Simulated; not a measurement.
# Pt$_{3}$Te$_{4}$: geometry relaxation (part 1 of 3)

Pt$_{3}$Te$_{4}$ (7 atoms in the cell), computed with DFT, PBE, dispersion d3bj, plane waves, PAW, no spin polarisation.

The structure derives from an entry of the Crystallography Open Database.

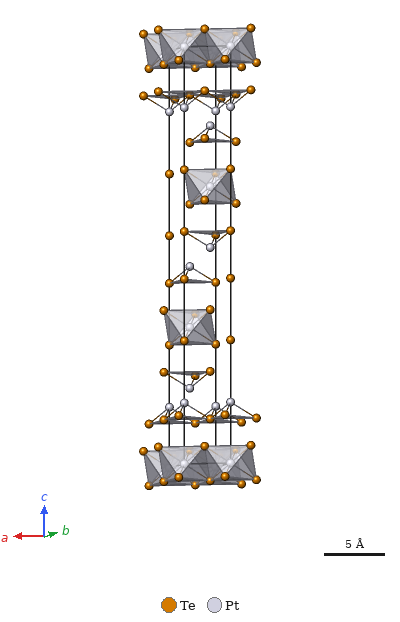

*The input geometry (polyhedral view of the cell 3 times as large as that of the calculation, set on its symmetry axes, seen at an oblique angle; polyhedra are completed across the faces of the cell).*

The input
```yaml
crystal:
  lattice:
    - [1.994, 1.1512364368, 11.7966666667]
    - [-1.994, 1.1512364368, 11.7966666667]
    - [0.0, -2.3024728735, 11.7966666667]
  atoms:
    - { symbol: Te, position: [0.443, 0.443, 0.443] }
    - { symbol: Te, position: [0.557, 0.557, 0.557] }
    - { symbol: Te, position: [0.295, 0.295, 0.295] }
    - { symbol: Te, position: [0.705, 0.705, 0.705] }
    - { symbol: Pt, position: [0.0, 0.0, 0.0] }
    - { symbol: Pt, position: [0.146, 0.146, 0.146] }
    - { symbol: Pt, position: [0.854, 0.854, 0.854] }
basis:
  ecutwfc: 240.0
kpoints:
  mp_grid: { grid: [6, 6, 6] }
hamiltonian:
  xc: pbe
  dispersion: d3bj
scf:
  occupations: { method: gaussian, width: 0.1 }
output:
  forces: true
  stress: true
  eigenvalues: true
relax:
  adjacent_minimum: "off"
  f_tol: 0.05
  max_steps: 80
  cell: { stress_tol: 0.5 }
```

Hardware: 1 thread of Intel Xeon @ 2.90GHz (Ice Lake), 16 GiB of memory available, shared host.

Launch command:
```bash
dft run input.yaml --threads 1 --pin off --max-ram 2560MiB --backend cpu --events-out ev --progress --plain --runs-dir out
```

The program's output
```
Warning: basis.ecutwfc = 240 eV is below the records' recommended 420 eV, and the density's cutoff is lower with it unless basis.ecutrho_ratio is high enough to keep the records' density cutoff: compare with a run at a higher cutoff
basis.fft_grid_basis auto: the FFT boxes are laid along the combinations [[1, 0, -1], [0, 1, -1], [0, 0, 1]] of the cell's own vectors, 3.988, 3.988 and 12.019 Å long. The dense box has 24×24×64 points. Along the cell's own vectors, as sized, it would have 64×64×64, 7.11 times as many. Of the 12 symmetry operations that the crystal satisfies within crystal.symmetry.tolerance (time reversal apart; of a slab, those that keep its plane) the dense box along the cell's own vectors carries 12, and the one as laid loses 8 of those. basis.fft_grid_basis: typed keeps the cell's own vectors: state it where this run's energies or levels are differenced outside the engine with another run's, or held beside a run that keeps those vectors.
Engine: dft, x86_64-unknown-linux-gnu
Pseudopotentials: kind: paw
Pseudopotential: Te, paw, valence charge 16, recommended cutoff 420 eV (normal), Te.paw
Pseudopotential: Pt, paw, valence charge 18, recommended cutoff 420 eV (normal), Pt.paw
Functional definition: PBE
  parameter kappa = 0.804
  parameter beta = 0.06672455060314922
  exchange = pbe_x(kappa = kappa, mu = beta*pi^2/3)
  correlation = pbe_c(beta = beta)
Crystal: 7 atoms, lattice volume = 162.480 Å³
Basis set: ecut = 240 eV, 1337 PW (Γ), FFT grids on a1−a3, a2−a3, a3, exchange–correlation on 48×48×128 points (8 copies of the dense FFT grid, shifted against one another)
Bands: 71, of which v1, the nominal top of the filled ones, is band 59 counted from 1 (58 counted from 0)
Symmetry: 12 space group operations
Space group: R-3m (ITA 166), of the structure as read, at distance tolerance 5.5e-5 Å
k-points: 32 of 216
Non-local potential: Te, projectors of the file, l = 0: 2, l = 1: 2, l = 2: 2, l = 3: 2
Non-local potential: Pt, projectors of the file, l = 0: 3, l = 1: 2, l = 2: 2, l = 3: 1
PAW form: soft (Blöchl's): semilocal exchange-correlation on the pseudo side does not see the compensation charge
PAW one-centre angular grid: Te, 590 points (default); XC on 64 Gauss nodes
PAW one-centre angular grid: Pt, 590 points (default); XC on 64 Gauss nodes
Initial density: superposition of atomic densities (neutral atoms: chi_scale 0, normalization atom), corrected by the library's trained network
Initial wavefunctions: pseudopotential atomic-orbital guess
Functional: x = pbe(κ = 0.804, μ = 0.2195149727645171), c = pbe(β = 0.06672455060314922)
SCF iter   1: F=—  HF=-65483.336995 eV  |F-HF|=—  |Δ(HF+E_count)|=         —  Δρ=3.42e-2  dr2=9.89e-1  ethr=1.77e-3  ⟨swp⟩=5.5  Hψ=7908  notcnv=0  defer=26
preconditioner: auto → LDOS  [metal: Δε(μ)=0.035 eV  Ē_g=8.783 eV  σ=0.100 eV  W_gap=0.19  n_scr=50 (ndim 8)  ℏωp=21.4 eV  f_vac=0.013  D(μ)=2.50/eV (n_scr^D=6)  β→1.0]
SCF iter   2: F=—  HF=-65483.203863 eV  |F-HF|=—  |Δ(HF+E_count)|=   1.33e-1  Δρ=2.25e-2  dr2=8.48e-1  ethr=8.38e-4  ⟨swp⟩=2.0  Hψ=4722  notcnv=0  defer=175
SCF iter   3: F=—  HF=-65482.928342 eV  |F-HF|=—  |Δ(HF+E_count)|=   2.76e-1  Δρ=4.48e-3  dr2=4.55e-2  ethr=7.18e-4  ⟨swp⟩=2.0  Hψ=4119  notcnv=0  defer=175
SCF iter   4: F=—  HF=-65482.919053 eV  |F-HF|=—  |Δ(HF+E_count)|=   9.29e-3  Δρ=9.54e-4  dr2=2.00e-3  ethr=3.85e-5  ⟨swp⟩=2.0  Hψ=3983  notcnv=0  defer=175
SCF iter   5: F=—  HF=-65482.918708 eV  |F-HF|=—  |Δ(HF+E_count)|=   3.45e-4  Δρ=1.94e-4  dr2=4.90e-5  ethr=1.69e-6  ⟨swp⟩=2.0  Hψ=2818  notcnv=0  defer=175
SCF iter   6: F=—  HF=-65482.918690 eV  |F-HF|=—  |Δ(HF+E_count)|=   1.80e-5  Δρ=5.26e-5  dr2=2.84e-6  ethr=4.15e-8  ⟨swp⟩=2.0  Hψ=3275  notcnv=0  defer=175
SCF iter   7: F=—  HF=-65482.918692 eV  |F-HF|=—  |Δ(HF+E_count)|=   1.59e-6  Δρ=1.37e-5  dr2=3.96e-7  ethr=2.41e-9  ⟨swp⟩=2.0  Hψ=2935  notcnv=0  defer=175
SCF iter   8: F=-65482.918692 eV  HF=-65482.918692 eV  |F-HF|=3.85e-9  |Δ(HF+E_count)|=   3.82e-8  Δρ=2.57e-6  dr2=1.05e-8  ethr=8.47e-11  ⟨swp⟩=9.2  Hψ=8950  notcnv=0
SCF 1 converged in 8 iterations: F = -65482.918692 eV  dr2 = 1.05e-8
  greatest PAW one-centre occupation: 1.011 electrons in one spin orbital (limit 2), on the Te atom at site 3 (counted from 0), in its partial waves of l = 2
relax step   1: F+E_penalty+E_count = -65482.91869156 eV  Δ(F+E_penalty+E_count) = +0.000e0 eV  max|allowed force component| = 7.193e-1 eV/Å  Δτ_max = 0.0000 Å  P = +0.149 GPa  Ω = 162.480 Å³  (8 SCF iters, dr2 threshold 1.00e-7 eV, accepted)
Crystal: 7 atoms, lattice volume = 160.507 Å³
Basis set: ecut = 240 eV, 1331 PW (Γ), FFT grids on a1−a3, a2−a3, a3, exchange–correlation on 48×48×128 points (8 copies of the dense FFT grid, shifted against one another)
Initial density: handed on by an earlier stage of this run
Initial wavefunctions: those handed on with the density
iter 1 solved again at ethr=1.33e-4 eV; its pass at ethr=3.10e-3 eV (dr2=1.57e-1 eV) is discarded
SCF iter   1: F=—  HF=-65483.624255 eV  |F-HF|=—  |Δ(HF+E_count)|=         —  Δρ=1.20e-2  dr2=1.57e-1  ethr=1.33e-4  ⟨swp⟩=2.0  Hψ=9650  notcnv=0
preconditioner: auto → Kerker (q_TF=auto, 2.592 Å⁻¹)  [metal: Δε(μ)=0.043 eV  Ē_g=8.839 eV  σ=0.100 eV  W_gap=0.23  n_scr=50 (ndim 8)  ℏωp=21.5 eV  f_vac=0.007  D(μ)=3.12/eV (n_scr^D=18)]
SCF iter   2: F=—  HF=-65483.606397 eV  |F-HF|=—  |Δ(HF+E_count)|=   1.79e-2  Δρ=6.36e-3  dr2=7.09e-2  ethr=1.33e-4  ⟨swp⟩=1.0  Hψ=2272  notcnv=0
SCF iter   3: F=—  HF=-65483.600930 eV  |F-HF|=—  |Δ(HF+E_count)|=   5.47e-3  Δρ=9.37e-4  dr2=1.71e-2  ethr=6.01e-5  ⟨swp⟩=2.0  Hψ=3718  notcnv=0
SCF iter   4: F=—  HF=-65483.599471 eV  |F-HF|=—  |Δ(HF+E_count)|=   1.46e-3  Δρ=4.54e-4  dr2=2.60e-3  ethr=1.45e-5  ⟨swp⟩=1.0  Hψ=2272  notcnv=0
SCF iter   5: F=—  HF=-65483.599350 eV  |F-HF|=—  |Δ(HF+E_count)|=   1.21e-4  Δρ=1.53e-4  dr2=1.87e-4  ethr=2.21e-6  ⟨swp⟩=1.1  Hψ=2274  notcnv=0
SCF iter   6: F=—  HF=-65483.599323 eV  |F-HF|=—  |Δ(HF+E_count)|=   2.71e-5  Δρ=6.19e-5  dr2=1.61e-5  ethr=1.58e-7  ⟨swp⟩=2.9  Hψ=3760  notcnv=0
SCF iter   7: F=—  HF=-65483.599321 eV  |F-HF|=—  |Δ(HF+E_count)|=   1.12e-6  Δρ=1.88e-5  dr2=1.37e-6  ethr=1.36e-8  ⟨swp⟩=2.2  Hψ=2912  notcnv=0
SCF iter   8: F=-65483.599321 eV  HF=-65483.599321 eV  |F-HF|=5.14e-8  |Δ(HF+E_count)|=   9.01e-8  Δρ=6.79e-6  dr2=1.66e-7  ethr=5.93e-10  ⟨swp⟩=6.2  Hψ=7576  notcnv=0
SCF 2 converged in 8 iterations: F = -65483.599321 eV  dr2 = 1.66e-7
  greatest PAW one-centre occupation: 1.012 electrons in one spin orbital (limit 2), on the Te atom at site 1 (counted from 0), in its partial waves of l = 2
relax step   2: F+E_penalty+E_count = -65483.59932128 eV  Δ(F+E_penalty+E_count) = -6.806e-1 eV  max|allowed force component| = 8.752e-1 eV/Å  Δτ_max = 0.1413 Å  P = +4.759 GPa  Ω = 160.507 Å³  energy of the carried Pulay correction = +1.035e0 eV  (8 SCF iters, dr2 threshold 7.00e-7 eV, rejected (line search))
Crystal: 7 atoms, lattice volume = 163.546 Å³
Basis set: ecut = 240 eV, 1361 PW (Γ), FFT grids on a1−a3, a2−a3, a3, exchange–correlation on 48×48×128 points (8 copies of the dense FFT grid, shifted against one another)
iter 1 solved again at ethr=6.18e-5 eV; its pass at ethr=3.10e-3 eV (dr2=7.30e-2 eV) is discarded
SCF iter   1: F=—  HF=-65482.422837 eV  |F-HF|=—  |Δ(HF+E_count)|=         —  Δρ=8.37e-3  dr2=7.26e-2  ethr=6.18e-5  ⟨swp⟩=1.9  Hψ=9538  notcnv=0
preconditioner: auto → LDOS  [metal: Δε(μ)=0.057 eV  Ē_g=8.812 eV  σ=0.100 eV  W_gap=0.31  n_scr=50 (ndim 8)  ℏωp=21.3 eV  f_vac=0.012  D(μ)=2.32/eV (n_scr^D=6)  β→1.0]
SCF iter   2: F=—  HF=-65482.416134 eV  |F-HF|=—  |Δ(HF+E_count)|=   6.70e-3  Δρ=3.49e-3  dr2=2.40e-2  ethr=6.15e-5  ⟨swp⟩=2.0  Hψ=4386  notcnv=0
SCF iter   3: F=—  HF=-65482.408837 eV  |F-HF|=—  |Δ(HF+E_count)|=   7.30e-3  Δρ=9.76e-4  dr2=3.24e-3  ethr=2.03e-5  ⟨swp⟩=2.0  Hψ=3980  notcnv=0
SCF iter   4: F=—  HF=-65482.408126 eV  |F-HF|=—  |Δ(HF+E_count)|=   7.11e-4  Δρ=1.68e-4  dr2=5.33e-5  ethr=2.75e-6  ⟨swp⟩=2.0  Hψ=3022  notcnv=0
SCF iter   5: F=—  HF=-65482.407993 eV  |F-HF|=—  |Δ(HF+E_count)|=   1.33e-4  Δρ=6.71e-5  dr2=8.84e-6  ethr=4.51e-8  ⟨swp⟩=2.0  Hψ=3945  notcnv=0
SCF iter   6: F=—  HF=-65482.408001 eV  |F-HF|=—  |Δ(HF+E_count)|=   7.51e-6  Δρ=1.14e-5  dr2=1.88e-7  ethr=7.49e-9  ⟨swp⟩=2.0  Hψ=3887  notcnv=0
SCF iter   7: F=—  HF=-65482.408001 eV  |F-HF|=—  |Δ(HF+E_count)|=   6.44e-8  Δρ=4.22e-6  dr2=2.64e-8  ethr=1.59e-10  ⟨swp⟩=2.0  Hψ=3668  notcnv=0
SCF iter   8: F=-65482.408001 eV  HF=-65482.408001 eV  |F-HF|=6.69e-10  |Δ(HF+E_count)|=   7.52e-9  Δρ=9.58e-7  dr2=7.81e-10  ethr=5.93e-12  ⟨swp⟩=5.8  Hψ=7826  notcnv=0
SCF 3 converged in 8 iterations: F = -65482.408001 eV  dr2 = 7.81e-10
  greatest PAW one-centre occupation: 1.012 electrons in one spin orbital (limit 2), on the Te atom at site 3 (counted from 0), in its partial waves of l = 2
relax step   3: F+E_penalty+E_count = -65482.40800059 eV  Δ(F+E_penalty+E_count) = +5.107e-1 eV  max|allowed force component| = 1.969e-1 eV/Å  Δτ_max = 0.0471 Å  P = -3.632 GPa  Ω = 163.546 Å³  energy of the carried Pulay correction = -5.535e-1 eV  (8 SCF iters, accepted)
Crystal: 7 atoms, lattice volume = 161.658 Å³
iter 1 solved again at ethr=5.54e-6 eV; its pass at ethr=3.10e-3 eV (dr2=6.54e-3 eV) is discarded
SCF iter   1: F=—  HF=-65483.398223 eV  |F-HF|=—  |Δ(HF+E_count)|=         —  Δρ=2.86e-3  dr2=6.46e-3  ethr=5.54e-6  ⟨swp⟩=1.4  Hψ=9166  notcnv=0
preconditioner: auto → Kerker (q_TF=auto, 2.589 Å⁻¹)  [metal: Δε(μ)=0.051 eV  Ē_g=8.861 eV  σ=0.100 eV  W_gap=0.27  n_scr=50 (ndim 8)  ℏωp=21.5 eV  f_vac=0.009  D(μ)=2.47/eV (n_scr^D=6)]
SCF iter   2: F=—  HF=-65483.396562 eV  |F-HF|=—  |Δ(HF+E_count)|=   1.66e-3  Δρ=1.51e-3  dr2=2.39e-3  ethr=5.47e-6  ⟨swp⟩=2.1  Hψ=3946  notcnv=0
SCF iter   3: F=—  HF=-65483.396165 eV  |F-HF|=—  |Δ(HF+E_count)|=   3.97e-4  Δρ=2.32e-4  dr2=3.98e-4  ethr=2.02e-6  ⟨swp⟩=2.0  Hψ=3865  notcnv=0
SCF iter   4: F=—  HF=-65483.396076 eV  |F-HF|=—  |Δ(HF+E_count)|=   8.87e-5  Δρ=5.68e-5  dr2=6.57e-5  ethr=3.38e-7  ⟨swp⟩=1.0  Hψ=2272  notcnv=0
SCF iter   5: F=—  HF=-65483.396072 eV  |F-HF|=—  |Δ(HF+E_count)|=   3.66e-6  Δρ=2.65e-5  dr2=1.35e-5  ethr=5.57e-8  ⟨swp⟩=1.0  Hψ=2272  notcnv=0
SCF iter   6: F=—  HF=-65483.396071 eV  |F-HF|=—  |Δ(HF+E_count)|=   1.15e-6  Δρ=1.12e-5  dr2=1.06e-6  ethr=1.15e-8  ⟨swp⟩=1.2  Hψ=2278  notcnv=0
SCF iter   7: F=-65483.396071 eV  HF=-65483.396071 eV  |F-HF|=2.50e-8  |Δ(HF+E_count)|=   4.92e-8  Δρ=3.21e-6  dr2=4.88e-8  ethr=5.93e-10  ⟨swp⟩=4.6  Hψ=5931  notcnv=0
SCF 4 converged in 7 iterations: F = -65483.396071 eV  dr2 = 4.88e-8
relax step   4: F+E_penalty+E_count = -65483.39607108 eV  Δ(F+E_penalty+E_count) = -9.881e-1 eV  max|allowed force component| = 1.368e-1 eV/Å  Δτ_max = 0.0173 Å  P = +2.968 GPa  Ω = 161.658 Å³  energy of the carried Pulay correction = +4.296e-1 eV  (7 SCF iters, dr2 threshold 7.00e-7 eV, accepted)
Crystal: 7 atoms, lattice volume = 162.514 Å³
Basis set: ecut = 240 eV, 1349 PW (Γ), FFT grids on a1−a3, a2−a3, a3, exchange–correlation on 48×48×128 points (8 copies of the dense FFT grid, shifted against one another)
iter 1 solved again at ethr=1.59e-6 eV; its pass at ethr=3.10e-3 eV (dr2=1.87e-3 eV) is discarded
SCF iter   1: F=—  HF=-65482.960651 eV  |F-HF|=—  |Δ(HF+E_count)|=         —  Δρ=1.18e-3  dr2=1.89e-3  ethr=1.59e-6  ⟨swp⟩=2.1  Hψ=8749  notcnv=0
preconditioner: auto → LDOS  [metal: Δε(μ)=0.064 eV  Ē_g=8.840 eV  σ=0.100 eV  W_gap=0.34  n_scr=50 (ndim 8)  ℏωp=21.4 eV  f_vac=0.011  D(μ)=2.40/eV (n_scr^D=6)  β→1.0]
SCF iter   2: F=—  HF=-65482.960372 eV  |F-HF|=—  |Δ(HF+E_count)|=   2.79e-4  Δρ=3.74e-4  dr2=2.48e-4  ethr=1.59e-6  ⟨swp⟩=2.0  Hψ=3956  notcnv=0
SCF iter   3: F=—  HF=-65482.960198 eV  |F-HF|=—  |Δ(HF+E_count)|=   1.74e-4  Δρ=9.71e-5  dr2=3.24e-5  ethr=2.10e-7  ⟨swp⟩=2.0  Hψ=3957  notcnv=0
SCF iter   4: F=-65482.960189 eV  HF=-65482.960189 eV  |F-HF|=5.06e-7  |Δ(HF+E_count)|=   9.19e-6  Δρ=1.75e-5  dr2=6.78e-7  ethr=5.93e-10  ⟨swp⟩=4.6  Hψ=9513  notcnv=0
SCF 5 converged in 4 iterations: F = -65482.960189 eV  dr2 = 6.78e-7
relax step   5: F+E_penalty+E_count = -65482.96018859 eV  Δ(F+E_penalty+E_count) = +4.359e-1 eV  max|allowed force component| = 6.447e-2 eV/Å  Δτ_max = 0.0139 Å  P = +0.050 GPa  Ω = 162.514 Å³  energy of the carried Pulay correction = -1.745e-2 eV  (4 SCF iters, dr2 threshold 7.00e-7 eV, accepted)
Crystal: 7 atoms, lattice volume = 162.558 Å³
iter 1 solved again at ethr=4.39e-8 eV; its pass at ethr=3.10e-3 eV (dr2=5.18e-5 eV) is discarded
SCF iter   1: F=—  HF=-65482.937477 eV  |F-HF|=—  |Δ(HF+E_count)|=         —  Δρ=2.68e-4  dr2=5.31e-5  ethr=4.39e-8  ⟨swp⟩=2.0  Hψ=7649  notcnv=0
preconditioner: auto → LDOS  [metal: Δε(μ)=0.066 eV  Ē_g=8.838 eV  σ=0.100 eV  W_gap=0.35  n_scr=50 (ndim 8)  ℏωp=21.4 eV  f_vac=0.010  D(μ)=2.39/eV (n_scr^D=6)  β→1.0]
SCF iter   2: F=—  HF=-65482.937391 eV  |F-HF|=—  |Δ(HF+E_count)|=   8.53e-5  Δρ=1.31e-4  dr2=3.95e-5  ethr=4.39e-8  ⟨swp⟩=2.0  Hψ=4112  notcnv=0
SCF iter   3: F=—  HF=-65482.937379 eV  |F-HF|=—  |Δ(HF+E_count)|=   1.27e-5  Δρ=2.49e-5  dr2=1.17e-6  ethr=3.35e-8  ⟨swp⟩=2.0  Hψ=3952  notcnv=0
SCF iter   4: F=-65482.937378 eV  HF=-65482.937378 eV  |F-HF|=2.57e-8  |Δ(HF+E_count)|=   2.23e-7  Δρ=5.37e-6  dr2=4.27e-8  ethr=2.20e-10  ⟨swp⟩=5.2  Hψ=8067  notcnv=0
SCF 6 converged in 4 iterations: F = -65482.937378 eV  dr2 = 4.27e-8
relax step   6: F+E_penalty+E_count = -65482.93737835 eV  Δ(F+E_penalty+E_count) = +2.281e-2 eV  max|allowed force component| = 3.825e-2 eV/Å  Δτ_max = 0.0024 Å  P = -0.060 GPa  Ω = 162.558 Å³  energy of the carried Pulay correction = -4.065e-2 eV  (4 SCF iters, dr2 threshold 2.60e-7 eV, accepted)
Initial wavefunctions: pseudopotential atomic-orbital guess (no wavefunctions were taken with the density)
iter 1 solved again at ethr=2.67e-7 eV; its pass at ethr=3.10e-3 eV (dr2=3.15e-4 eV) is discarded
SCF iter   1: F=—  HF=-65482.962673 eV  |F-HF|=—  |Δ(HF+E_count)|=         —  Δρ=2.77e-4  dr2=1.63e-5  ethr=2.67e-7  ⟨swp⟩=3.0  Hψ=12964  notcnv=0
preconditioner: auto → LDOS  [metal: Δε(μ)=0.062 eV  Ē_g=8.838 eV  σ=0.100 eV  W_gap=0.33  n_scr=50 (ndim 8)  ℏωp=21.4 eV  f_vac=0.010  D(μ)=2.38/eV (n_scr^D=6)  β→1.0]
SCF iter   2: F=—  HF=-65482.963150 eV  |F-HF|=—  |Δ(HF+E_count)|=   4.77e-4  Δρ=5.53e-5  dr2=4.73e-6  ethr=1.38e-8  ⟨swp⟩=2.0  Hψ=4150  notcnv=0
SCF iter   3: F=—  HF=-65482.963156 eV  |F-HF|=—  |Δ(HF+E_count)|=   5.77e-6  Δρ=2.48e-5  dr2=1.20e-6  ethr=4.01e-9  ⟨swp⟩=2.0  Hψ=4057  notcnv=0
SCF iter   4: F=—  HF=-65482.963156 eV  |F-HF|=—  |Δ(HF+E_count)|=   1.87e-8  Δρ=4.25e-6  dr2=2.28e-8  ethr=1.02e-9  ⟨swp⟩=2.0  Hψ=2938  notcnv=0
SCF iter   5: F=-65482.963156 eV  HF=-65482.963156 eV  |F-HF|=3.78e-10  |Δ(HF+E_count)|=   1.25e-8  Δρ=1.05e-6  dr2=1.60e-9  ethr=5.93e-12  ⟨swp⟩=5.0  Hψ=7458  notcnv=0
SCF 7 converged in 5 iterations: F = -65482.963156 eV  dr2 = 1.60e-9
```

Run time: the PBE+D3(BJ) cell relaxation behind this (7 atoms in its input) took 79 s of wall time on one thread of Intel Xeon Platinum 8375C (Ice Lake). The machine was shared with other jobs. The program was a development build.
